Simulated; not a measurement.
# ScCo: magnetism under pressure and tension, part 2 of 2

Aim: scale the cell of ScCo and follow its moments, with and without spin polarisation. The runs shown use LAPW and crystal datasets. Companion runs by PAW are cited. Its runs: free moments (LAPW); volume scaled by 0.76 (LAPW and crystal datasets); volume scaled by 0.94 (LAPW); volume scaled by 1.06 (LAPW); volume scaled by 1.06, no spin polarisation (LAPW); volume scaled by 1.12 (LAPW); volume scaled by 1.12, no spin polarisation (LAPW); volume scaled by 1.2 (LAPW).

DFT r²SCAN; a database cell (COD). «Crystal datasets» are all-electron PAW datasets made for this crystal. The steps go on from the part before.

**9. Volume scaled by 1.12, no spin polarisation, LAPW**

input.yaml reads:

```yaml
crystal:
  lattice:
    - [3.2660787901, 0.0, 0.0]
    - [0.0, 3.2660787901, 0.0]
    - [0.0, 0.0, 3.2660787901]
  atoms:
    - { symbol: Sc, position: [0.5, 0.5, 0.5] }
    - { symbol: Co, position: [0.0, 0.0, 0.0] }
kpoints:
  mp_grid: { grid: [9, 9, 9] }
scf:
  occupations: { method: fermi_dirac, width: 0.05 }
hamiltonian:
  xc: r2scan
  pseudopotentials: { kind: all_electron, lapw: { basis_error: 0.001 } }
output:
  forces: true
  stress: true
  eigenvalues: false
```

Launch:

```
dft run input.yaml --threads 1 --pin off --max-ram 3072MiB --backend cpu --events-out ev --progress --plain --runs-dir out
```

Log, shortened:

```text
settings of this run that can trade accuracy for cost: output.eigenvalues: false. Do not mix this run's numbers with those of runs without the same settings; the input reference describes each key
LAPW: plane waves up to 7.704 Å⁻¹, error target 1.0e-3 eV per atom; small_component_spin mean_spin; Sc in spheres of 1.410 Å, 11 of its electrons in bands, Dirac shells []; Co in spheres of 1.419 Å, 17 of its electrons in bands, Dirac shells []
[...]
Pseudopotentials: kind: all_electron
Pseudopotential: Sc, LAPW, valence charge 11, Koelling and Harmon's equation, gaussian nucleus
Pseudopotential: Co, LAPW, valence charge 17, Koelling and Harmon's equation, gaussian nucleus
Functional definition: r2SCAN
[...]
Crystal: 2 atoms, lattice volume = 34.840 Å³
Basis set: ecut = 226.1171633188741 eV, 257 PW (Γ), exchange–correlation at level 3
[...]
the basis was enlarged: its passes take 2.0 MiB over the memory plan, 1 of 1 planned eigensolver slots
[...]
SCF iter  13: F=-58725.153864 eV  HF=-58725.153864 eV  |F-HF|=2.76e-10  |Δ(HF+E_count)|=   1.74e-8  Δρ=5.90e-7  dr2=1.61e-10  dr2_τ=1.92e-10  ethr=2.43e-10  ⟨swp⟩=2.7  Hψ=1933  notcnv=0
[...]
SCF converged after 13 iterations
Free energy (F): -58725.153864 eV
[...]
E sigma→0 (E₀):  -58725.151601 eV
Entropy (-TS):   -0.004527 eV (-2.263 meV/atom)
Fermi energy:    12.404611 eV
[...]
--- Forces (eV/Å), atoms counted from 1 ---
  atom   1  Sc    -0.00000000     0.00000000    -0.00000000
  atom   2  Co    -0.00000000    -0.00000000     0.00000000
[...]
--- Stress (GPa, compression-positive) ---
      -14.806262      -0.000000       0.000000
       -0.000000     -14.806262       0.000000
        0.000000       0.000000     -14.806262
  P = ⅓ Tr σ = -14.8063 GPa (-148.063 kbar)
settings of this run that can trade accuracy for cost: output.eigenvalues: false. Do not mix this run's numbers with those of runs without the same settings; the input reference describes each key
```

It took 12 s on 1 thread of Arm Neoverse V1, shared host; peak memory 0.35 GiB.

Read from it: pressure -14.81 GPa.

**10. Volume scaled by 1.2, LAPW**

input.yaml reads:

```yaml
crystal:
  lattice:
    - [3.3420612001, 0.0, 0.0]
    - [0.0, 3.3420612001, 0.0]
    - [0.0, 0.0, 3.3420612001]
  atoms:
    - { symbol: Sc, position: [0.5, 0.5, 0.5] }
    - { symbol: Co, position: [0.0, 0.0, 0.0], spin: 2.0 }
magnetization:
  spin_polarized: true
kpoints:
  mp_grid: { grid: [9, 9, 9] }
scf:
  occupations: { method: fermi_dirac, width: 0.05 }
hamiltonian:
  xc: r2scan
  pseudopotentials: { kind: all_electron, lapw: { basis_error: 0.001 } }
output:
  forces: true
  stress: true
  eigenvalues: false
  populations: true
```

Launch:

```
dft run input.yaml --threads 1 --pin off --max-ram 3072MiB --backend cpu --events-out ev --progress --plain --runs-dir out
```

Log, shortened:

```text
settings of this run that can trade accuracy for cost: output.eigenvalues: false. Do not mix this run's numbers with those of runs without the same settings; the input reference describes each key
Sc: projections on atomic orbitals take those of the free atom 1s2 2s2 2p6 3s2 3p6 3d1 4s2, of charge +0.00 (hamiltonian.pseudopotentials.projection_atoms)
Co: projections on atomic orbitals take those of the free atom 1s2 2s2 2p6 3s2 3p6 3d7 4s2, of charge +0.00 (hamiltonian.pseudopotentials.projection_atoms)
LAPW: plane waves up to 7.505 Å⁻¹, error target 1.0e-3 eV per atom; small_component_spin mean_spin; Sc in spheres of 1.445 Å, 11 of its electrons in bands, Dirac shells []; Co in spheres of 1.450 Å, 17 of its electrons in bands, Dirac shells []
[...]
[... 2 set-up lines as earlier in the session ...]
[...]
Per-site moments (μB) at R_I (Å): [(-0.6614897579443451, 1.4445430911408057), (1.4556520489972193, 1.4497667660195241)]
Free energy (F): -58725.290962 eV
[...]
E sigma→0 (E₀):  -58725.286024 eV
Entropy (-TS):   -0.009877 eV (-4.939 meV/atom)
Fermi energy:    11.285570 eV
[...]
--- Forces (eV/Å), atoms counted from 1 ---
  atom   1  Sc     0.00000000    -0.00000000     0.00000000
  atom   2  Co     0.00000000     0.00000000     0.00000000
[...]
--- Stress (GPa, compression-positive) ---
      -11.214859       0.000000       0.000000
        0.000000     -11.214859       0.000000
        0.000000       0.000000     -11.214859
  P = ⅓ Tr σ = -11.2149 GPa (-112.149 kbar)
--- Löwdin populations: 2 sites ---
  site symbol       q [e]    m [muB]
     0     Sc     20.7761    -1.0345
     1     Co     26.8332     1.6666
  spilling = 0.008139 (of n_electrons = 48.000000)
settings of this run that can trade accuracy for cost: output.eigenvalues: false. Do not mix this run's numbers with those of runs without the same settings; the input reference describes each key
```

Wall time 64 s (1 thread of Arm Neoverse V1, shared host); peak memory 0.51 GiB.

Result: total moment 0.37 μB; site moments Sc1 -0.66, Co2 1.46 μB; pressure -11.21 GPa.

**11. All runs together**

The PAW rows are taken from companion runs at the same settings.

| method | volume × | start | largest site moment (μB) | total moment (μB) | pressure (GPa) | gain by magnetism (meV/atom) |
| --- | --- | --- | --- | --- | --- | --- |
| LAPW | 0.76 | moments | 0.47 | 0.16 | 48.0 | – |
| LAPW | 0.94 | moments | 0.94 | 0.20 | 6.5 | – |
| LAPW | 1 | moments | 1.07 | 0.21 | -0.3 | – |
| LAPW | 1.06 | no spin | – | – | -10.8 | – |
| LAPW | 1.06 | moments | 1.19 | 0.25 | -5.2 | 107.6 |
| LAPW | 1.12 | no spin | – | – | -14.8 | – |
| LAPW | 1.12 | moments | 1.34 | 0.34 | -8.0 | 143.8 |
| LAPW | 1.2 | moments | 1.46 | 0.37 | -11.2 | – |
| PAW | 0.7 | no spin | – | – | 74.3 | – |
| PAW | 0.7 | moments | 0.00 | 0.00 | 74.3 | 0.0 |
| PAW | 0.76 | no spin | – | – | 46.6 | – |
| PAW | 0.76 | moments | 0.33 | 0.10 | 47.3 | 2.7 |
| PAW | 0.82 | no spin | – | – | 26.9 | – |
| PAW | 0.82 | moments | 0.64 | 0.19 | 28.7 | 10.6 |
| PAW | 0.88 | no spin | – | – | 12.7 | – |
| PAW | 0.88 | moments | 0.79 | 0.20 | 15.3 | 23.2 |
| PAW | 0.94 | no spin | – | – | 2.4 | – |
| PAW | 0.94 | moments | 0.96 | 0.20 | 6.1 | 41.5 |
| PAW | 1 | no spin | – | – | -5.2 | – |
| PAW | 1 | moments | 1.11 | 0.21 | -0.6 | 66.0 |
| PAW | 1.06 | no spin | – | – | -10.8 | – |
| PAW | 1.06 | moments | 1.24 | 0.23 | -5.6 | 94.6 |
| PAW | 1.12 | no spin | – | – | -14.8 | – |
| PAW | 1.12 | moments | 1.39 | 0.32 | -8.5 | 128.0 |
| PAW | 1.2 | no spin | – | – | -18.5 | – |
| PAW | 1.2 | moments | 1.53 | 0.36 | -11.5 | 180.6 |
| crystal datasets | 0.76 | moments | 0.49 | 0.16 | 48.0 | – |

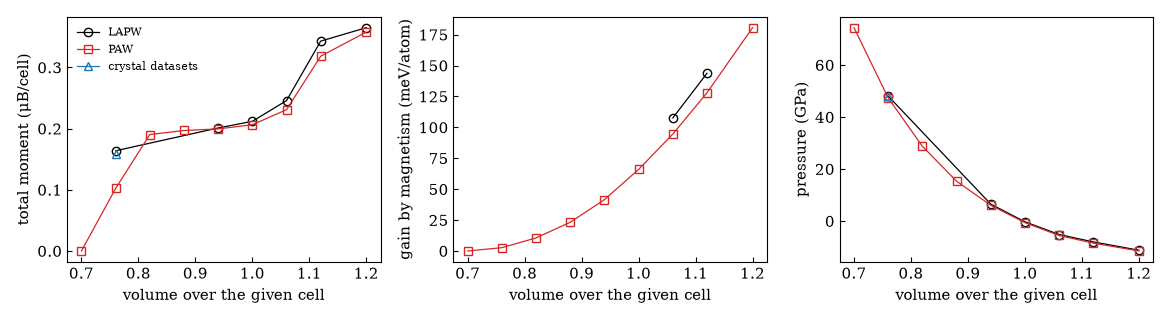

Moment, magnetic energy and pressure against volume.

**12. Outcome**

The summary covers parts 1 to 2.

| quantity | value |
| --- | --- |
| total moment at 0.7 (PAW) | 0.00 μB |
| total moment at 1 (PAW) | 0.21 μB |
| total moment at 1.2 (PAW) | 0.36 μB |
| moments appear by | 0.76 of the volume |

In words: By PAW the total moment runs from 0.00 μB at 0.7 of the volume to 0.36 μB at 1.2. By PAW a moment holds from 0.76 of the volume on; compression widens the bands and works against it. At the given cell magnetism adds +4.6 GPa to the pressure. The magnetic state is the one reached from the start moments in this cell; it needn't be the ground state. r²SCAN is known to overestimate moments and magnetic energies of iron-group metals. The k mesh (9×9×9) wasn't tested for convergence.
